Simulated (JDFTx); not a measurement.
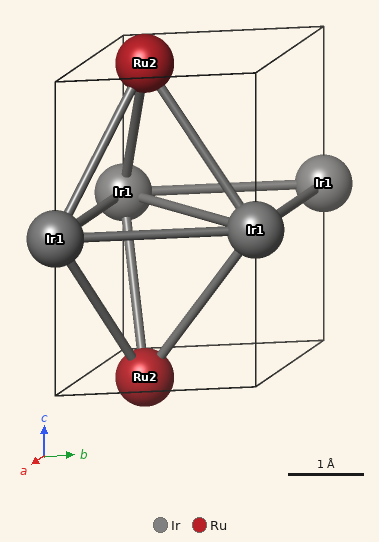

Fig. 1: The structure as given in the input (ball-and-stick view of the cell of the calculation, seen slightly off an axis; atoms are numbered from 1 in the order of the input). An atom can appear more than once, as a periodic image. Near neighbours in the periodic cell (some may lie outside the picture): Ir has 6 Ir at 2.72 Å and 6 Ru at 2.68 Å; Ru has 6 Ir at 2.68 Å and 6 Ru at 2.72 Å.

# IrRu: geometry relaxation (part 1 of 2)

System: IrRu (2 atoms in the cell).
Method: Kohn-Sham DFT of a periodic cell, SCAN, SG15-PBE-1.2, no spin polarisation (JDFTx 1.7.0 (patched build)).

The structure derives from a Materials Project entry.

Input:
```
include IrRu.lattice
coords-type Lattice
include IrRu.ionpos

ion-species pseudo/Ir.upf
ion-species pseudo/Ru.upf
elec-cutoff 40 320
elec-ex-corr mgga-x-scan mgga-c-scan
kpoint-folding 3 3 2
elec-smearing Fermi 0.0018374661
elec-n-bands 23
electronic-SCF nIterations 100 energyDiffThreshold 1e-09
electronic-minimize nIterations 30 energyDiffThreshold 1e-7
forces-output-coords Cartesian
lattice-minimize nIterations 40 energyDiffThreshold 1e-6

dump-name run.$VAR
dump End Ecomponents EigStats BandEigs Kpoints Forces Stress ElecDensity KEdensity
```

File IrRu.lattice:
```
lattice \
    5.1493356627    -2.5746678314     0.0000000000 \
    0.0000000000     4.4594554965     0.0000000000 \
    0.0000000000     0.0000000000     8.1838324769
```

File IrRu.ionpos:
```
ion Ir     0.0000000000     0.0000000000     0.5000000000 1
ion Ru     0.6666666667     0.3333333333     0.0000000000 1
```

Run as:
```bash
jdftx -c 1 -i IrRu.in -o IrRu.out
```

Log:
```
*************** JDFTx 1.7.0 (patched build) ***************

Input parsed successfully to the following command list (including defaults):
[... the input with its defaults ...]

---------- Setting up symmetries ----------

Found 24 point-group symmetries of the bravais lattice
Found 12 space-group symmetries with basis
Applied RMS atom displacement 1.48649e-10 bohrs to make symmetries exact.

---------- Initializing the Grid ----------
R =
[      5.14934     -2.57467            0  ]
[            0      4.45946            0  ]
[            0            0      8.18383  ]
unit cell volume = 187.927
G =
[    1.22019   0.704479         -0  ]
[          0    1.40896          0  ]
[          0         -0   0.767756  ]
Minimum fftbox size, Smin = [  44  44  68  ]
Chosen fftbox size, S = [  48  48  70  ]

---------- Initializing tighter grid for wavefunction operations ----------
R =
[      5.14934     -2.57467            0  ]
[            0      4.45946            0  ]
[            0            0      8.18383  ]
unit cell volume = 187.927
G =
[    1.22019   0.704479         -0  ]
[          0    1.40896          0  ]
[          0         -0   0.767756  ]
Minimum fftbox size, Smin = [  32  32  48  ]
Chosen fftbox size, S = [  32  32  48  ]

---------- Exchange Correlation functional ----------
Initialized LibXC exchange functional 'SCAN exchange of Sun, Ruzsinszky, and Perdew'
Initialized LibXC correlation functional 'SCAN correlation of Sun, Ruzsinszky, and Perdew'

---------- Setting up pseudopotentials ----------
Width of ionic core gaussian charges (only for fluid interactions / plotting) set to 0

Reading pseudopotential file 'pseudo/Ir.upf':
  'Ir' pseudopotential, 'PBE' functional
  Generated using ONCVPSP code by D. R. Hamann
  17 valence electrons, 0 orbitals, 8 projectors, 602 radial grid points, with lMax = 3
  Core radius for overlap checks: 2.55 bohrs.

Reading pseudopotential file 'pseudo/Ru.upf':
  'Ru' pseudopotential, 'PBE' functional
  Generated using ONCVPSP code by D. R. Hamann
  16 valence electrons, 0 orbitals, 6 projectors, 602 radial grid points, with lMax = 2
  Core radius for overlap checks: 2.31 bohrs.

Initialized 2 species with 2 total atoms.

Folded 1 k-points by 3x3x2 to 18 k-points.

---------- Setting up k-points, bands, fillings ----------
Adding inversion symmetry to k-mesh for non-inversion-symmetric unit cell.
Reduced to 6 k-points under symmetry.
Computing the number of bands and number of electrons
Calculating initial fillings.
nElectrons:  33.000000   nBands: 23   nStates: 6

----- Setting up reduced wavefunction bases (one per k-point) -----
average nbasis = 2266.944 , ideal nbasis = 2270.773

---------- Setting up ewald sum ----------
Optimum gaussian width for ewald sums = 2.035799 bohr.
Real space sum over 1521 unit cells with max indices [  6  6  4  ]
Reciprocal space sum over 2057 terms with max indices [  5  5  8  ]

---------- Allocating electronic variables ----------
Initializing wave functions:  (No orbitals for LCAO)  bandwidth-limited random numbers

--------- Lattice Minimization ---------

Setting the auxilliary hamiltonian equal to the subspace hamiltonian.

-------- Electronic minimization -----------
Will mix electronic and kinetic density at each iteration.
	FillingsUpdate:  mu: +1.772657121  nElectrons: 33.000000
	FillingsUpdate:  mu: -0.331507294  nElectrons: 33.000000
SCF: Cycle:  0   F: -190.679905401783827   dF: -4.391e+01   |Residual|: 1.511e+01   |deigs|: 2.261e+00
	FillingsUpdate:  mu: +0.194788576  nElectrons: 33.000000
SCF: Cycle:  1   F: -192.753208256558025   dF: -2.073e+00   |Residual|: 1.086e+01   |deigs|: 9.040e-01
	FillingsUpdate:  mu: +1.324373796  nElectrons: 33.000000
SCF: Cycle:  2   F: -192.965472691528646   dF: -2.123e-01   |Residual|: 1.142e+01   |deigs|: 1.389e+00
	FillingsUpdate:  mu: +0.984253088  nElectrons: 33.000000
SCF: Cycle:  3   F: -199.888289489393827   dF: -6.923e+00   |Residual|: 3.423e+00   |deigs|: 5.249e-01
	FillingsUpdate:  mu: +0.904415073  nElectrons: 33.000000
SCF: Cycle:  4   F: -199.132605660908638   dF: +7.557e-01   |Residual|: 1.945e+00   |deigs|: 1.206e-01
	FillingsUpdate:  mu: +0.868609012  nElectrons: 33.000000
SCF: Cycle:  5   F: -199.634533489168177   dF: -5.019e-01   |Residual|: 1.529e+00   |deigs|: 4.604e-02
	FillingsUpdate:  mu: +0.888166790  nElectrons: 33.000000
SCF: Cycle:  6   F: -200.422782179697919   dF: -7.882e-01   |Residual|: 5.354e-01   |deigs|: 3.517e-02
	FillingsUpdate:  mu: +0.902240920  nElectrons: 33.000000
SCF: Cycle:  7   F: -200.433463864909783   dF: -1.068e-02   |Residual|: 4.938e-01   |deigs|: 1.250e-02
	FillingsUpdate:  mu: +0.900301773  nElectrons: 33.000000
SCF: Cycle:  8   F: -200.459063458595892   dF: -2.560e-02   |Residual|: 3.889e-01   |deigs|: 2.591e-03
	FillingsUpdate:  mu: +0.906087432  nElectrons: 33.000000
SCF: Cycle:  9   F: -200.460746548062559   dF: -1.683e-03   |Residual|: 2.375e-01   |deigs|: 1.466e-02
	FillingsUpdate:  mu: +0.906460929  nElectrons: 33.000000
SCF: Cycle: 10   F: -200.482676917282816   dF: -2.193e-02   |Residual|: 7.378e-02   |deigs|: 2.301e-03
	FillingsUpdate:  mu: +0.906704190  nElectrons: 33.000000
SCF: Cycle: 11   F: -200.480636115782318   dF: +2.041e-03   |Residual|: 9.282e-02   |deigs|: 8.967e-04
	FillingsUpdate:  mu: +0.907781986  nElectrons: 33.000000
SCF: Cycle: 12   F: -200.483789997309771   dF: -3.154e-03   |Residual|: 1.545e-02   |deigs|: 1.528e-03
	FillingsUpdate:  mu: +0.908273220  nElectrons: 33.000000
SCF: Cycle: 13   F: -200.483799300563390   dF: -9.303e-06   |Residual|: 4.047e-03   |deigs|: 6.861e-04
	FillingsUpdate:  mu: +0.908462947  nElectrons: 33.000000
SCF: Cycle: 14   F: -200.483739495852348   dF: +5.980e-05   |Residual|: 1.250e-02   |deigs|: 2.128e-04
	FillingsUpdate:  mu: +0.908326089  nElectrons: 33.000000
SCF: Cycle: 15   F: -200.483802264009199   dF: -6.277e-05   |Residual|: 1.701e-03   |deigs|: 1.959e-04
	FillingsUpdate:  mu: +0.908294878  nElectrons: 33.000000
SCF: Cycle: 16   F: -200.483803038547734   dF: -7.745e-07   |Residual|: 7.157e-04   |deigs|: 3.527e-05
	FillingsUpdate:  mu: +0.908289008  nElectrons: 33.000000
SCF: Cycle: 17   F: -200.483803228668990   dF: -1.901e-07   |Residual|: 2.181e-04   |deigs|: 9.085e-06
	FillingsUpdate:  mu: +0.908290253  nElectrons: 33.000000
SCF: Cycle: 18   F: -200.483803248118647   dF: -1.945e-08   |Residual|: 6.078e-05   |deigs|: 4.417e-06
	FillingsUpdate:  mu: +0.908289572  nElectrons: 33.000000
SCF: Cycle: 19   F: -200.483803246725444   dF: +1.393e-09   |Residual|: 7.694e-05   |deigs|: 1.395e-06
	FillingsUpdate:  mu: +0.908289504  nElectrons: 33.000000
SCF: Cycle: 20   F: -200.483803248439216   dF: -1.714e-09   |Residual|: 3.841e-05   |deigs|: 1.054e-06
	FillingsUpdate:  mu: +0.908289809  nElectrons: 33.000000
SCF: Cycle: 21   F: -200.483803249015210   dF: -5.760e-10   |Residual|: 9.921e-06   |deigs|: 9.503e-07
	FillingsUpdate:  mu: +0.908289774  nElectrons: 33.000000
SCF: Cycle: 22   F: -200.483803249040989   dF: -2.578e-11   |Residual|: 7.417e-06   |deigs|: 5.455e-07
SCF: Converged (|Delta E|<1.000000e-09 for 2 iters).

Setting wave functions to eigenvectors of Hamiltonian
# Lattice vectors:
R =
[      5.14934     -2.57467            0  ]
[            0      4.45946            0  ]
[            0            0      8.18383  ]
unit cell volume = 187.927

# Strain tensor in Cartesian coordinates:
[            0            0            0  ]
[            0            0            0  ]
[            0            0            0  ]

# Stress tensor in Cartesian coordinates [Eh/a0^3]:
[ -0.000506814            0            0  ]
[            0 -0.000506814            0  ]
[            0            0  0.000674186  ]

# Ionic positions in lattice coordinates:
ion Ir   0.000000000016667  -0.000000000016667   0.500000000000000 1
ion Ru   0.666666666683333   0.333333333316667   0.000000000000000 1

# Forces in Cartesian coordinates:
force Ir   0.000000000000000   0.000000000000000   0.000000000000000 1
force Ru   0.000000000000000   0.000000000000000   0.000000000000000 1

# Energy components:
   Eewald =     -173.0008507669365372
       EH =       28.5315651070926712
     Eloc =     -112.4631749401134897
      Enl =       14.7515483766848305
      Exc =      -20.3786056325503502
       KE =       62.0770285953651282
-------------------------------------
     Etot =     -200.4824892604577542
       TS =        0.0013139885832431
-------------------------------------
        F =     -200.4838032490409887

LatticeMinimize: Iter:   0  F: -200.483803249040989  |grad|_K:  3.228e-02

-------- Electronic minimization -----------
Will mix electronic and kinetic density at each iteration.
	FillingsUpdate:  mu: +0.908289774  nElectrons: 33.000000
	FillingsUpdate:  mu: +0.905200181  nElectrons: 33.000000
SCF: Cycle:  0   F: -200.484193193344140   dF: -2.017e-03   |Residual|: 7.911e-02   |deigs|: 9.631e-05
	FillingsUpdate:  mu: +0.906873202  nElectrons: 33.000000
SCF: Cycle:  1   F: -200.482322090539924   dF: +1.871e-03   |Residual|: 7.931e-02   |deigs|: 2.600e-03
	FillingsUpdate:  mu: +0.905668878  nElectrons: 33.000000
SCF: Cycle:  2   F: -200.480757099659911   dF: +1.565e-03   |Residual|: 9.349e-02   |deigs|: 2.921e-03
	FillingsUpdate:  mu: +0.906482948  nElectrons: 33.000000
SCF: Cycle:  3   F: -200.484737989675125   dF: -3.981e-03   |Residual|: 1.198e-02   |deigs|: 1.759e-03
	FillingsUpdate:  mu: +0.906284679  nElectrons: 33.000000
SCF: Cycle:  4   F: -200.484780522627744   dF: -4.253e-05   |Residual|: 6.368e-03   |deigs|: 3.336e-04
	FillingsUpdate:  mu: +0.906350947  nElectrons: 33.000000
SCF: Cycle:  5   F: -200.484796603592116   dF: -1.608e-05   |Residual|: 2.180e-03   |deigs|: 1.452e-04
	FillingsUpdate:  mu: +0.906330807  nElectrons: 33.000000
SCF: Cycle:  6   F: -200.484798406753725   dF: -1.803e-06   |Residual|: 4.319e-04   |deigs|: 4.369e-05
	FillingsUpdate:  mu: +0.906339217  nElectrons: 33.000000
SCF: Cycle:  7   F: -200.484798431208446   dF: -2.445e-08   |Residual|: 3.086e-04   |deigs|: 1.554e-05
	FillingsUpdate:  mu: +0.906345435  nElectrons: 33.000000
SCF: Cycle:  8   F: -200.484798452205922   dF: -2.100e-08   |Residual|: 1.607e-04   |deigs|: 9.364e-06
	FillingsUpdate:  mu: +0.906344453  nElectrons: 33.000000
SCF: Cycle:  9   F: -200.484798465232871   dF: -1.303e-08   |Residual|: 2.867e-05   |deigs|: 2.683e-06
	FillingsUpdate:  mu: +0.906344747  nElectrons: 33.000000
SCF: Cycle: 10   F: -200.484798465503360   dF: -2.705e-10   |Residual|: 1.614e-05   |deigs|: 1.122e-06
	FillingsUpdate:  mu: +0.906344918  nElectrons: 33.000000
SCF: Cycle: 11   F: -200.484798465625545   dF: -1.222e-10   |Residual|: 9.610e-06   |deigs|: 8.498e-07
SCF: Converged (|Delta E|<1.000000e-09 for 2 iters).

Setting wave functions to eigenvectors of Hamiltonian
LatticeMinimize: 	Wolfe criterion not satisfied: alpha: 1  (E-E0)/|gdotd0|: -0.954872  gdotd/gdotd0: 0.914171 (taking cubic step)

-------- Electronic minimization -----------
Will mix electronic and kinetic density at each iteration.
	FillingsUpdate:  mu: +0.906344918  nElectrons: 33.000000
	FillingsUpdate:  mu: +0.900529038  nElectrons: 33.000000
SCF: Cycle:  0   F: -200.484198955736872   dF: -8.139e-03   |Residual|: 1.584e-01   |deigs|: 3.843e-04
	FillingsUpdate:  mu: +0.904301780  nElectrons: 33.000000
SCF: Cycle:  1   F: -200.478880881758045   dF: +5.318e-03   |Residual|: 1.445e-01   |deigs|: 5.543e-03
	FillingsUpdate:  mu: +0.902048932  nElectrons: 33.000000
SCF: Cycle:  2   F: -200.473381116789568   dF: +5.500e-03   |Residual|: 1.724e-01   |deigs|: 5.768e-03
	FillingsUpdate:  mu: +0.903679803  nElectrons: 33.000000
SCF: Cycle:  3   F: -200.486448592915337   dF: -1.307e-02   |Residual|: 2.200e-02   |deigs|: 3.514e-03
	FillingsUpdate:  mu: +0.903419259  nElectrons: 33.000000
SCF: Cycle:  4   F: -200.486552469477715   dF: -1.039e-04   |Residual|: 1.289e-02   |deigs|: 6.925e-04
	FillingsUpdate:  mu: +0.903594651  nElectrons: 33.000000
SCF: Cycle:  5   F: -200.486613493557002   dF: -6.102e-05   |Residual|: 2.969e-03   |deigs|: 3.217e-04
	FillingsUpdate:  mu: +0.903633888  nElectrons: 33.000000
SCF: Cycle:  6   F: -200.486614704341775   dF: -1.211e-06   |Residual|: 1.808e-03   |deigs|: 6.169e-05
	FillingsUpdate:  mu: +0.903653579  nElectrons: 33.000000
SCF: Cycle:  7   F: -200.486615622199594   dF: -9.179e-07   |Residual|: 8.974e-04   |deigs|: 7.010e-05
	FillingsUpdate:  mu: +0.903684310  nElectrons: 33.000000
SCF: Cycle:  8   F: -200.486615902794966   dF: -2.806e-07   |Residual|: 1.690e-04   |deigs|: 3.448e-05
	FillingsUpdate:  mu: +0.903687814  nElectrons: 33.000000
SCF: Cycle:  9   F: -200.486615913170795   dF: -1.038e-08   |Residual|: 8.565e-05   |deigs|: 4.670e-06
	FillingsUpdate:  mu: +0.903688460  nElectrons: 33.000000
SCF: Cycle: 10   F: -200.486615914862341   dF: -1.692e-09   |Residual|: 5.555e-05   |deigs|: 1.520e-06
	FillingsUpdate:  mu: +0.903688024  nElectrons: 33.000000
SCF: Cycle: 11   F: -200.486615915298131   dF: -4.358e-10   |Residual|: 3.690e-05   |deigs|: 1.444e-06
	FillingsUpdate:  mu: +0.903688207  nElectrons: 33.000000
SCF: Cycle: 12   F: -200.486615915862416   dF: -5.643e-10   |Residual|: 7.528e-06   |deigs|: 2.544e-05
SCF: Converged (|Delta E|<1.000000e-09 for 2 iters).

Setting wave functions to eigenvectors of Hamiltonian
# Lattice vectors:
R =
[      5.19427     -2.59713            0  ]
[ -5.04758e-13      4.49837            0  ]
[            0            0      8.08927  ]
unit cell volume = 189.012

# Strain tensor in Cartesian coordinates:
[   0.00872582 -9.81122e-14            0  ]
[ -9.80239e-14   0.00872582            0  ]
[            0            0   -0.0115552  ]

# Stress tensor in Cartesian coordinates [Eh/a0^3]:
[ -0.000385549            0            0  ]
[            0 -0.000385549            0  ]
[            0            0  0.000644005  ]

# Ionic positions in lattice coordinates:
ion Ir   0.000000000016667  -0.000000000016667   0.500000000000000 1
ion Ru   0.666666666683333   0.333333333316667   0.000000000000000 1

# Forces in Cartesian coordinates:
force Ir   0.000000000000000  -0.000000000000000   0.000000000000000 1
force Ru   0.000000000000000  -0.000000000000000   0.000000000000000 1

# Energy components:
   Eewald =     -172.6358421837755088
       EH =       28.7467541870216934
     Eloc =     -113.0532743447168684
      Enl =       14.7363264484220178
      Exc =      -20.3786617166701554
       KE =       62.1000756798683042
-------------------------------------
     Etot =     -200.4846219298505332
       TS =        0.0019939860118745
-------------------------------------
        F =     -200.4866159158624157

LatticeMinimize: Iter:   1  F: -200.486615915862416  |grad|_K:  2.784e-02  alpha:  3.000e+00  linmin: -9.936e-01

-------- Electronic minimization -----------
Will mix electronic and kinetic density at each iteration.
	FillingsUpdate:  mu: +0.903688207  nElectrons: 33.000000
	FillingsUpdate:  mu: +0.894374455  nElectrons: 33.000000
SCF: Cycle:  0   F: -200.436216251185499   dF: -3.397e-01   |Residual|: 8.289e-01   |deigs|: 1.447e-02
	FillingsUpdate:  mu: +0.905473208  nElectrons: 33.000000
SCF: Cycle:  1   F: -200.416908087763233   dF: +1.931e-02   |Residual|: 5.148e-01   |deigs|: 2.154e-02
	FillingsUpdate:  mu: +0.901392587  nElectrons: 33.000000
[... 11 further cycles ...]
SCF: Cycle: 13   F: -200.496167060843447   dF: -5.217e-10   |Residual|: 6.266e-06   |deigs|: 7.353e-07
	FillingsUpdate:  mu: +0.903525444  nElectrons: 33.000000
SCF: Cycle: 14   F: -200.496167060927377   dF: -8.393e-11   |Residual|: 3.874e-06   |deigs|: 1.228e-07
SCF: Converged (|Delta E|<1.000000e-09 for 2 iters).

Setting wave functions to eigenvectors of Hamiltonian
# Lattice vectors:
R =
[       5.3534      -2.6767            0  ]
[ -2.33536e-12      4.63618            0  ]
[            0            0      7.65621  ]
unit cell volume = 190.022

# Strain tensor in Cartesian coordinates:
[    0.0396289 -4.53722e-13            0  ]
[ -4.53527e-13    0.0396289            0  ]
[            0            0   -0.0644718  ]

# Stress tensor in Cartesian coordinates [Eh/a0^3]:
[ -0.000269092            0            0  ]
[            0 -0.000269092            0  ]
[            0            0  0.000493985  ]

# Ionic positions in lattice coordinates:
ion Ir   0.000000000016667  -0.000000000016667   0.500000000000000 1
ion Ru   0.666666666683333   0.333333333316667   0.000000000000000 1

# Forces in Cartesian coordinates:
force Ir  -0.000000000000000   0.000000000000000  -0.000000000000000 1
force Ru   0.000000000000000   0.000000000000000   0.000000000000000 1

# Energy components:
   Eewald =     -172.0219963250571027
       EH =       29.2286139099503899
     Eloc =     -114.1898032409603161
      Enl =       14.7180897387581968
      Exc =      -20.3947424036548810
       KE =       62.1650992390428598
-------------------------------------
     Etot =     -200.4947390819208124
       TS =        0.0014279790065611
-------------------------------------
        F =     -200.4961670609273767

LatticeMinimize: Iter:   2  F: -200.496167060927377  |grad|_K:  2.069e-02  alpha:  1.000e+00  linmin: -9.997e-01

-------- Electronic minimization -----------
Will mix electronic and kinetic density at each iteration.
	FillingsUpdate:  mu: +0.903525444  nElectrons: 33.000000
	FillingsUpdate:  mu: +0.908378850  nElectrons: 33.000000
SCF: Cycle:  0   F: -200.258731689091150   dF: -2.419e+00   |Residual|: 2.053e+00   |deigs|: 9.575e-02
	FillingsUpdate:  mu: +0.919330278  nElectrons: 33.000000
SCF: Cycle:  1   F: -200.430608071961359   dF: -1.719e-01   |Residual|: 8.534e-01   |deigs|: 3.632e-02
	FillingsUpdate:  mu: +0.919144366  nElectrons: 33.000000
[... 10 further cycles ...]
SCF: Cycle: 12   F: -200.474904962010584   dF: -7.884e-10   |Residual|: 1.624e-05   |deigs|: 8.626e-07
	FillingsUpdate:  mu: +0.918237089  nElectrons: 33.000000
SCF: Cycle: 13   F: -200.474904962242192   dF: -2.316e-10   |Residual|: 9.891e-06   |deigs|: 2.053e-07
SCF: Converged (|Delta E|<1.000000e-09 for 2 iters).

Setting wave functions to eigenvectors of Hamiltonian
LatticeMinimize: 	Wolfe criterion not satisfied: alpha: 0.963291  (E-E0)/|gdotd0|: 0.988293  gdotd/gdotd0: -3.20808 (taking cubic step)

-------- Electronic minimization -----------
Will mix electronic and kinetic density at each iteration.
	FillingsUpdate:  mu: +0.918237089  nElectrons: 33.000000
	FillingsUpdate:  mu: +0.938455291  nElectrons: 33.000000
SCF: Cycle:  0   F: -200.396180371370832   dF: -1.128e+00   |Residual|: 1.401e+00   |deigs|: 4.569e-02
	FillingsUpdate:  mu: +0.930113927  nElectrons: 33.000000
SCF: Cycle:  1   F: -200.478711965654554   dF: -8.253e-02   |Residual|: 5.989e-01   |deigs|: 2.511e-02
	FillingsUpdate:  mu: +0.928280102  nElectrons: 33.000000
[... 11 further cycles ...]
SCF: Cycle: 13   F: -200.498605621508915   dF: -1.958e-10   |Residual|: 1.385e-05   |deigs|: 1.190e-06
	FillingsUpdate:  mu: +0.928682498  nElectrons: 33.000000
SCF: Cycle: 14   F: -200.498605621610835   dF: -1.019e-10   |Residual|: 4.641e-06   |deigs|: 4.505e-07
SCF: Converged (|Delta E|<1.000000e-09 for 2 iters).
```
